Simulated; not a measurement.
The crystal is WO3 (P6/mmm).

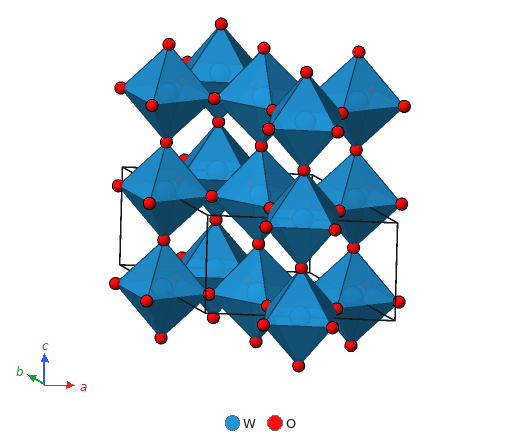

The structure (tungsten blue, oxygen red). 1×1×2 cells are drawn. Some periodic images of atoms are drawn too.

```yaml
crystal:
  lattice:
    - [7.29800, 0.00000, 0.00000]
    - [-3.64900, 6.32025, 0.00000]
    - [0.00000, 0.00000, 3.89900]
  atoms:
    - { symbol: W, position: [0.50000, 0.00000, 0.00000] }
    - { symbol: W, position: [0.50000, 0.50000, 0.00000] }
    - { symbol: W, position: [0.00000, 0.50000, 0.00000] }
    - { symbol: O, position: [0.50000, 0.00000, 0.50000] }
    - { symbol: O, position: [0.50000, 0.50000, 0.50000] }
    - { symbol: O, position: [0.00000, 0.50000, 0.50000] }
    - { symbol: O, position: [0.21200, 0.42400, 0.00000] }
    - { symbol: O, position: [0.78800, 0.21200, 0.00000] }
    - { symbol: O, position: [0.57600, 0.78800, 0.00000] }
    - { symbol: O, position: [0.78800, 0.57600, 0.00000] }
    - { symbol: O, position: [0.21200, 0.78800, 0.00000] }
    - { symbol: O, position: [0.42400, 0.21200, 0.00000] }
```

The cell and positions come from the Crystallography Open Database and are kept as given unless a step says otherwise. Spin-orbit coupling is left out unless a run names it. PAW set soft_2, made with PBE.

Gaps computed with an electronic-structure code without a self-energy: LDA 0.51 eV, HSE06 1.65 eV and PBE0 2.38 eV. The mean ε∞ by LDA perturbation theory is 8.10.

**Question.** What gap should G0W0 on LDA give (3×3×4 mesh, 986 empty bands, screening to 180 eV, default PAW files)?

About 1.27 eV: on its mesh the run moves the gap from 0.49 eV by +0.79 eV. Among the scalar-relativistic levels given, HSE06 is nearest (+0.38 eV). One-shot corrections scale roughly with one over ε∞, here 0.12. Bands and cutoff are finite, so the gap is not at the basis limit. The miss can reach some tenths of an eV and take either sign; the mesh is an error of its own. The 3×3×4 mesh is coarse for this cell (its supercell is 16 Å along the shortest edge). The RPA ε∞ on it, from the LDA start, is 8.56 and 15.86; such meshes misread the long-range screening, most where the gap is narrow. The many-body steps are scalar-relativistic: spin-orbit coupling is not in them.

Wall times in the study that this comes from, which may hold more runs than are used here (WO3, 12 atoms, cutoff 420 eV), all on 1 × NVIDIA H100 80GB HBM3 (shared by up to 6 runs) with 3 threads of AMD EPYC 7R13 (Zen 3), shared host:

| run | level | k-mesh | empty bands | screening cutoff | frequencies | wall time |
| --- | --- | --- | --- | --- | --- | --- |
| SCF and bands | LDA | 6×6×6 | – | – | – | 9.5 s |
| G0W0 | LDA | 3×3×4 | 986 | 180 eV | contour deformation | 72 s |
| SCF and bands | HSE06 | 3×3×4 | – | – | – | 33 s |
| dielectric response | LDA | 6×6×6 | – | – | – | 2 min |
| SCF and bands | PBE0 | 3×3×4 | – | – | – | 27 s |

[Paths, hosts, dates, memory and timing lines, banners, echoed tables and standing remarks are left out of the program output.]

[Logs are printed without paths, hosts, clocks, repeated set-up lines and the standing remarks that a program may print on its own settings, such as how far it seeks lower states.]

[Runs of the session that timed out or met a known fault of the program may be left out.]

[Cells called generated may have been cut or substituted from an entry of the Crystallography Open Database or the Materials Project.]

[Hosts, paths, dates, database ids (printed as entryN), source tags and the programs' standing remarks are cut or masked in the printed files.]
